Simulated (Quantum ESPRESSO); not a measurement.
**The states of the two spins in YbPd**

Aim: the densities of states of YbPd in the lowest state of several starts.

Main program and level: Quantum ESPRESSO 7.5; PBE; plane waves with SSSP 1.3 efficiency PBE potentials, no spin-orbit coupling.

### Step 1. Starting point

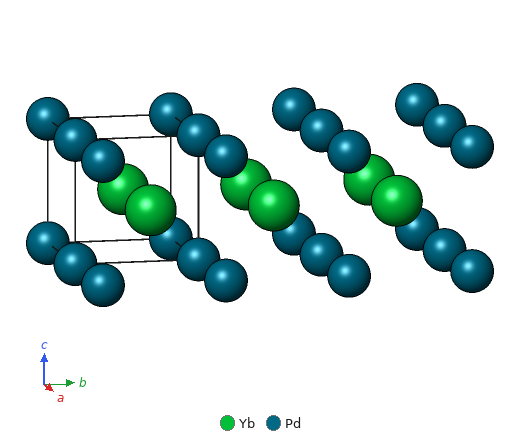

The starting structure, seen slightly off an axis (ytterbium green, palladium blue). 2×3×1 cells are drawn. Some periodic images of atoms are drawn too.

The cell comes from the Crystallography Open Database.

### Step 2. Ground-state run

This state came out lowest in a comparison of starts that is told elsewhere.

Input file pw.in:

```
&CONTROL
  calculation = 'scf'
  prefix = 'pwscf'
  outdir = './tmp'
  pseudo_dir = './pseudo'
  disk_io = 'low'
/
&SYSTEM
  ibrav = 0
  celldm(1) = 8
  nat = 2
  ntyp = 2
  ecutwfc = 60
  ecutrho = 400
  nbnd = 33
  occupations = 'smearing'
  smearing = 'fd'
  degauss = 0.00734986
  nspin = 2
  starting_magnetization(1) = 0.0417
  starting_magnetization(2) = 0
/
&ELECTRONS
  conv_thr = 4d-09
  electron_maxstep = 150
  mixing_beta = 0.3
/
ATOMIC_SPECIES
Yb    173.0540 Yb.paw.z_24.atompaw.wentzcovitch.v1.2.upf
Pd    106.4200 Pd_ONCV_PBE-1.0.oncvpsp.upf
CELL_PARAMETERS alat
   0.8142357439481    0.0000000000000    0.0000000000000
   0.0000000000000    0.8142357439481    0.0000000000000
   0.0000000000000    0.0000000000000    0.8142357439481
ATOMIC_POSITIONS crystal
Yb      0.5000000000    0.5000000000    0.5000000000
Pd      0.0000000000    0.0000000000    0.0000000000
K_POINTS automatic
8 8 8 0 0 0
```

Run with:

```bash
$ OMP_NUM_THREADS=1 mpirun -n 4 pw.x -nk 4 -in pw.in > pw.out
```

Log:

```text
Program PWSCF v.7.5 starts

     file Yb.paw.z_24.atompaw.wentzcovitch.v1.2.upf: wavefunction(s)  6S 0P 5D 0D 4F 0F renormalized
     Message from routine setup:
     using ibrav=0 with symmetry is DISCOURAGED, use correct ibrav instead

     K-points division:     npool     =       4
     Subspace diagonalization in iterative solution of the eigenvalue problem:

     bravais-lattice index     =            0
     lattice parameter (alat)  =       8.0000  a.u.
     unit-cell volume          =     276.3888 (a.u.)^3
     number of atoms/cell      =            2
     number of atomic types    =            2
     number of electrons       =        42.00
     number of Kohn-Sham states=           33
     kinetic-energy cutoff     =      60.0000  Ry
     charge density cutoff     =     400.0000  Ry
     scf convergence threshold =      4.0E-09
     mixing beta               =       0.3000
     number of iterations used =            8  plain     mixing
     Exchange-correlation= PBE
                           (   1   4   3   4   0   0   0)

     celldm(1)=   8.000000  celldm(2)=   0.000000  celldm(3)=   0.000000
     celldm(4)=   0.000000  celldm(5)=   0.000000  celldm(6)=   0.000000

     crystal axes: (cart. coord. in units of alat)
               a(1) = (   0.814236   0.000000   0.000000 )
               a(2) = (   0.000000   0.814236   0.000000 )
               a(3) = (   0.000000   0.000000   0.814236 )

     reciprocal axes: (cart. coord. in units 2 pi/alat)
               b(1) = (  1.228146  0.000000  0.000000 )
               b(2) = (  0.000000  1.228146  0.000000 )
               b(3) = (  0.000000  0.000000  1.228146 )

     PseudoPot. # 1 for Yb read from file:
     Yb.paw.z_24.atompaw.wentzcovitch.v1.2.upf
     Pseudo is Projector augmented-wave + core cor, Zval = 24.0

     PseudoPot. # 2 for Pd read from file:
     Pd_ONCV_PBE-1.0.oncvpsp.upf
     Pseudo is Norm-conserving, Zval = 18.0

     atomic species   valence    mass     pseudopotential
     Yb               24.00   173.05400     Yb( 1.00)
     Pd               18.00   106.42000     Pd( 1.00)

     Starting magnetic structure
     atomic species   magnetization
     Yb              0.042
     Pd              0.000

     48 Sym. Ops., with inversion, found

   Cartesian axes

     site n.     atom                  positions (alat units)
         1        Yb     tau(   1) = (   0.4071179   0.4071179   0.4071179  )
         2        Pd     tau(   2) = (   0.0000000   0.0000000   0.0000000  )

     number of k points=    35  Fermi-Dirac smearing, width (Ry)=  0.0073
                       cart. coord. in units 2pi/alat
        k(    1) = (   0.0000000   0.0000000   0.0000000), wk =   0.0019531
        k(    2) = (   0.0000000   0.0000000   0.1535182), wk =   0.0117188
        k(    3) = (   0.0000000   0.0000000   0.3070364), wk =   0.0117188
        k(    4) = (   0.0000000   0.0000000   0.4605546), wk =   0.0117188
        k(    5) = (   0.0000000   0.0000000  -0.6140728), wk =   0.0058594
        [... 30 further k-points ...]

     Dense  grid:    37385 G-vectors     FFT dimensions: (  45,  45,  45)

     Smooth grid:    17269 G-vectors     FFT dimensions: (  36,  36,  36)

     Generating pointlists ...
     new r_m :   0.2909 (alat units)  2.3270 (a.u.) for type    1
     new r_m :   0.2909 (alat units)  2.3270 (a.u.) for type    2

     Initial potential from superposition of free atoms

     starting charge      41.9956, renormalised to      42.0000
     Starting wfcs are   42 randomized atomic wfcs
     Checking if some PAW data can be deallocated...

     Self-consistent Calculation

     iteration #  1     ecut=    60.00 Ry     beta= 0.30
     Davidson diagonalization with overlap
     ethr =  1.00E-02,  avg # of iterations =  6.4

     Threshold (ethr) on eigenvalues was too large:
     Diagonalizing with lowered threshold

     Davidson diagonalization with overlap
     ethr =  9.35E-04,  avg # of iterations =  1.0

     total energy              =   -1264.26097064 Ry
     estimated scf accuracy    <       0.38913067 Ry

     total magnetization       =     0.05 Bohr mag/cell
     absolute magnetization    =     0.06 Bohr mag/cell

     iteration #  2     ecut=    60.00 Ry     beta= 0.30
     Davidson diagonalization with overlap
     ethr =  9.27E-04,  avg # of iterations =  2.2

     total energy              =   -1263.98263191 Ry
     estimated scf accuracy    <       3.58060067 Ry

     total magnetization       =     2.27 Bohr mag/cell
     absolute magnetization    =     2.27 Bohr mag/cell

     [... further iterations left out ...]

     iteration # 15     ecut=    60.00 Ry     beta= 0.30
     Davidson diagonalization with overlap
     ethr =  5.49E-10,  avg # of iterations =  2.0

     total energy              =   -1264.43027078 Ry
     estimated scf accuracy    <       0.00000027 Ry

     total magnetization       =     0.20 Bohr mag/cell
     absolute magnetization    =     0.21 Bohr mag/cell

     iteration # 16     ecut=    60.00 Ry     beta= 0.30
     Davidson diagonalization with overlap
     ethr =  5.49E-10,  avg # of iterations =  1.5

     Magnetic moment per site  (integrated on atomic sphere of radius R)
     atom   1 (R=0.291)  charge= 21.9797  magn=  0.2085
     atom   2 (R=0.291)  charge= 17.0629  magn=  0.0023

     End of self-consistent calculation

     [... lines left out ...]
     the Fermi energy is    17.3898 ev

!    total energy              =   -1264.43027097 Ry
     estimated scf accuracy    <          1.7E-09 Ry
     smearing contrib. (-TS)   =      -0.01119275 Ry
     internal energy E=F+TS    =   -1264.41907822 Ry

     The total energy is F=E-TS. E is the sum of the following terms:
     one-electron contribution =    -418.99540804 Ry
     hartree contribution      =     202.75577262 Ry
     xc contribution           =     -63.22265915 Ry
     ewald contribution        =    -498.38766502 Ry
     one-center paw contrib.   =    -486.56911863 Ry

     total magnetization       =     0.21 Bohr mag/cell
     absolute magnetization    =     0.22 Bohr mag/cell

     convergence has been achieved in  16 iterations

=------------------------------------------------------------------------------=
   JOB DONE.
=------------------------------------------------------------------------------=
```

Elapsed: 44 s, on 4 MPI ranks of Arm Neoverse V2, shared host; peak memory 0.7 GiB.

Spin moment in the atom's sphere by atom:

```tsv
atom	spin moment in the atom's sphere (μB)
Yb1	0.208
Pd2	0.002
```

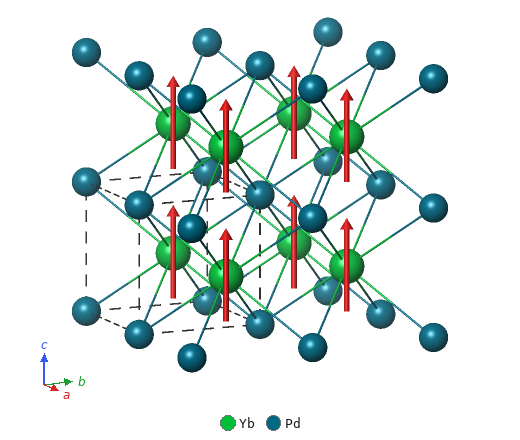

Spin moment in the atom's sphere as arrows, the longest 0.208 μB. Up and down stand for the sign. Arrows give size and sign along the axis of quantisation, drawn up and down the page. 2×2×2 cells are drawn. Some periodic images of atoms are drawn too.

Read from the output:

* smearing term TS: 0.1523 eV
* magnetization: 0.208 μB
* absolute magnetization: 0.215 μB
* final state: ferromagnetic

### Step 3. Post-processing

Input file projwfc.in:

```
&PROJWFC
  prefix = 'pwscf'
  outdir = './tmp'
  filpdos = 'pdos'
  ngauss = 0
  degauss = 0.01
  DeltaE = 0.05
  Emin = 8.39
  Emax = 22.39
/
```

Run with:

```bash
$ OMP_NUM_THREADS=1 mpirun -n 4 projwfc.x -nk 4 -in projwfc.in > projwfc.out
```

Log:

```text
[banner, memory and clock lines left out]
Program PROJWFC v.7.5 starts

     [... lines left out ...]
     file Yb.paw.z_24.atompaw.wentzcovitch.v1.2.upf: wavefunction(s)  6S 0P 5D 0D 4F 0F renormalized

     IMPORTANT: XC functional enforced from input :
     Exchange-correlation= PBE
                           (   1   4   3   4   0   0   0)
     Any further DFT definition will be discarded
     Please, verify this is what you really want

     G-vector sticks info

     Gaussian broadening (read from input): ngauss,degauss=   0    0.010000

     Calling projwave ....

  Problem Sizes
  natomwfc =           42
  nbnd     =           33
  nkstot   =           70
  npwx     =         2216
  nkb      =           50

     Atomic states used for projection
     (read from pseudopotential files):

     state #   1: atom   1 (Yb ), wfc  1 (l=0 m= 1)
     state #   2: atom   1 (Yb ), wfc  2 (l=0 m= 1)
     state #   3: atom   1 (Yb ), wfc  3 (l=1 m= 1)
     state #   4: atom   1 (Yb ), wfc  3 (l=1 m= 2)
     state #   5: atom   1 (Yb ), wfc  3 (l=1 m= 3)
     state #   6: atom   1 (Yb ), wfc  4 (l=1 m= 1)
     state #   7: atom   1 (Yb ), wfc  4 (l=1 m= 2)
     state #   8: atom   1 (Yb ), wfc  4 (l=1 m= 3)
     state #   9: atom   1 (Yb ), wfc  5 (l=2 m= 1)
     state #  10: atom   1 (Yb ), wfc  5 (l=2 m= 2)
     state #  11: atom   1 (Yb ), wfc  5 (l=2 m= 3)
     state #  12: atom   1 (Yb ), wfc  5 (l=2 m= 4)
     state #  13: atom   1 (Yb ), wfc  5 (l=2 m= 5)
     state #  14: atom   1 (Yb ), wfc  6 (l=2 m= 1)
     state #  15: atom   1 (Yb ), wfc  6 (l=2 m= 2)
     state #  16: atom   1 (Yb ), wfc  6 (l=2 m= 3)
     state #  17: atom   1 (Yb ), wfc  6 (l=2 m= 4)
     state #  18: atom   1 (Yb ), wfc  6 (l=2 m= 5)
     state #  19: atom   1 (Yb ), wfc  7 (l=3 m= 1)
     state #  20: atom   1 (Yb ), wfc  7 (l=3 m= 2)
     state #  21: atom   1 (Yb ), wfc  7 (l=3 m= 3)
     state #  22: atom   1 (Yb ), wfc  7 (l=3 m= 4)
     state #  23: atom   1 (Yb ), wfc  7 (l=3 m= 5)
     state #  24: atom   1 (Yb ), wfc  7 (l=3 m= 6)
     state #  25: atom   1 (Yb ), wfc  7 (l=3 m= 7)
     state #  26: atom   1 (Yb ), wfc  8 (l=3 m= 1)
     state #  27: atom   1 (Yb ), wfc  8 (l=3 m= 2)
     state #  28: atom   1 (Yb ), wfc  8 (l=3 m= 3)
     state #  29: atom   1 (Yb ), wfc  8 (l=3 m= 4)
     state #  30: atom   1 (Yb ), wfc  8 (l=3 m= 5)
     state #  31: atom   1 (Yb ), wfc  8 (l=3 m= 6)
     state #  32: atom   1 (Yb ), wfc  8 (l=3 m= 7)
     state #  33: atom   2 (Pd ), wfc  1 (l=0 m= 1)
     state #  34: atom   2 (Pd ), wfc  2 (l=1 m= 1)
     state #  35: atom   2 (Pd ), wfc  2 (l=1 m= 2)
     state #  36: atom   2 (Pd ), wfc  2 (l=1 m= 3)
     state #  37: atom   2 (Pd ), wfc  3 (l=0 m= 1)
     state #  38: atom   2 (Pd ), wfc  4 (l=2 m= 1)
     state #  39: atom   2 (Pd ), wfc  4 (l=2 m= 2)
     state #  40: atom   2 (Pd ), wfc  4 (l=2 m= 3)
     state #  41: atom   2 (Pd ), wfc  4 (l=2 m= 4)
     state #  42: atom   2 (Pd ), wfc  4 (l=2 m= 5)

 [... projections of the bands left out ...]

Lowdin Charges:

     Atom #   1: total charge =  24.6248, s =  2.6044, p =  5.9274, d =  2.2376, f = 13.8553
                 spin up      =  12.4145, s =  1.3021,
                 spin up      =  12.4145, p =  2.9639, pz=  0.9880, px=  0.9880, py=  0.9880,
                 spin up      =  12.4145, d =  1.1201, dz2=  0.1887, dxz=  0.2476, dyz=  0.2476, dx2-y2=  0.1887, dxy=  0.2476,
                 spin up      =  12.4145, f =  7.0284, fz3=  1.0190, fxz2=  0.9968, fyz2=  0.9968, fzx2-zy2=  0.9836, fxyz=  1.0208, fx3-3xy2=  1.0057, f3yx2-y3=  1.0057,
                 spin down    =  12.2103, s =  1.3024,
                 spin down    =  12.2103, p =  2.9635, pz=  0.9878, px=  0.9878, py=  0.9878,
                 spin down    =  12.2103, d =  1.1175, dz2=  0.1885, dxz=  0.2469, dyz=  0.2469, dx2-y2=  0.1885, dxy=  0.2469,
                 spin down    =  12.2103, f =  6.8269, fz3=  0.9943, fxz2=  0.9679, fyz2=  0.9679, fzx2-zy2=  0.9521, fxyz=  0.9879, fx3-3xy2=  0.9785, f3yx2-y3=  0.9785,
                 polarization =   0.2042, s = -0.0003, p =  0.0005, d =  0.0026, f =  0.2014
     Atom #   2: total charge =  17.2573, s =  2.6590, p =  5.7679, d =  8.8304, f =  0.0000
                 spin up      =   8.6312, s =  1.3300,
                 spin up      =   8.6312, p =  2.8839, pz=  0.9613, px=  0.9613, py=  0.9613,
                 spin up      =   8.6312, d =  4.4173, dz2=  0.8725, dxz=  0.8908, dyz=  0.8908, dx2-y2=  0.8725, dxy=  0.8908,
                 spin up      =   8.6312, f =  0.0000, fz3=  0.0000, fxz2=  0.0000, fyz2=  0.0000, fzx2-zy2=  0.0000, fxyz=  0.0000, fx3-3xy2=  0.0000, f3yx2-y3=  0.0000,
                 spin down    =   8.6261, s =  1.3290,
                 spin down    =   8.6261, p =  2.8839, pz=  0.9613, px=  0.9613, py=  0.9613,
                 spin down    =   8.6261, d =  4.4131, dz2=  0.8716, dxz=  0.8900, dyz=  0.8900, dx2-y2=  0.8716, dxy=  0.8900,
                 spin down    =   8.6261, f =  0.0000, fz3=  0.0000, fxz2=  0.0000, fyz2=  0.0000, fzx2-zy2=  0.0000, fxyz=  0.0000, fx3-3xy2=  0.0000, f3yx2-y3=  0.0000,
                 polarization =   0.0051, s =  0.0009, p =  0.0000, d =  0.0041, f =  0.0000
     Spilling Parameter:   0.0028
```

Wall time 2.4 s (4 MPI ranks); peak memory 0.26 GiB.

The density of states has structure finer than the step of the table below, so its rows give means over 1 eV, whole bins alone (the curve runs from -9.00 to 5.05 eV). Peaks (eV: height): up -3.0: 4.48, -0.5: 24; down -3.0: 4.46, -0.3: 24.2; Yb1 f up -0.5: 22.4; Yb1 f down -0.3: 22.5; Pd2 d up -3.5: 2.05, -3.0: 3.76, -0.4: 0.496.

Gaussian broadening of 0.136 eV on the SCF mesh. The density of states by energy, zero at the Fermi level; means over each step; values in states/eV/cell:

```tsv
energy (eV)	up	down	Yb1 f up	Yb1 f down	Pd2 d up	Pd2 d down
-7	4.2e-5	4.2e-5	0	0	0	0
-6	0.0433	0.0431	0	0	1.5e-4	1.5e-4
-5	0.125	0.125	7.0e-5	7.0e-5	0.00542	0.00538
-4	1.27	1.26	0.0104	0.00955	0.794	0.787
-3	3.19	3.18	0.0529	0.0476	2.63	2.63
-2	0.993	1.00	0.0342	0.0295	0.721	0.737
-1	4.12	1.15	3.62	0.765	0.129	0.110
0	3.53	6.50	3.00	5.85	0.140	0.153
1	0.653	0.661	0.0217	0.0289	0.0962	0.0956
2	0.931	0.921	0.00466	0.00553	0.0912	0.0898
3	0.666	0.667	0.00215	0.00247	0.0468	0.0472
4	0.705	0.696	0.00235	0.00263	0.0359	0.0355
```

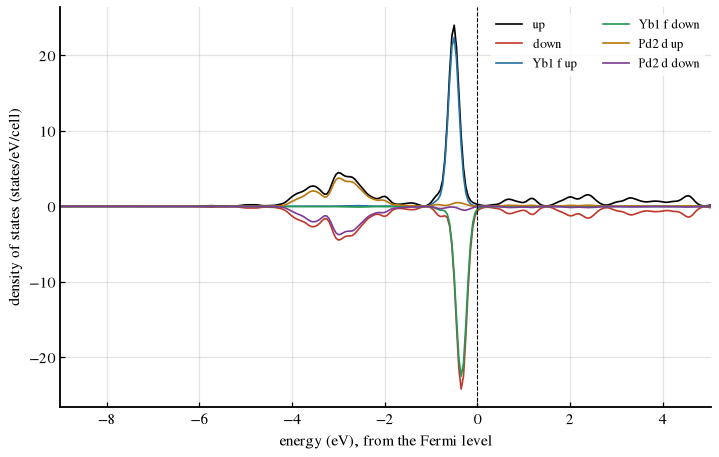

Density of states against energy. Down spins are drawn negative.

### Step 4. Summary of results

```
state                      : ferromagnetic
largest moment in a sphere : 0.209 μB
```

What this shows: The most distinct maxima of the density of states (up) lie at -3.00 and -0.50 eV, the highest at -0.500 eV. These are Kohn–Sham states without spin–orbit coupling, on the mesh of the self-consistent run. Open 4f shells have many stationary orbital fillings, so the state need not be the lowest, and spin-only moments miss the orbital part. Without a U the 4f states are treated as itinerant, which they seldom are. Energies are free energies at an electronic temperature of 1160 K, which lowers moments and differences where the moments are itinerant.

[Logs and program files are shortened in this print: banners, set-up blocks, solver, clock and traceback lines can be left out without a mark of their own.]

[Logs are printed without paths, hosts, clocks, repeated set-up lines and the standing remarks that a program may print on its own settings, such as how far it seeks lower states.]

[Hosts, paths, dates, database ids (printed as entryN), source tags and the programs' standing remarks are cut or masked in the printed files.]

[Where a cell is said to come from a database of computed structures, the database is the Materials Project.]
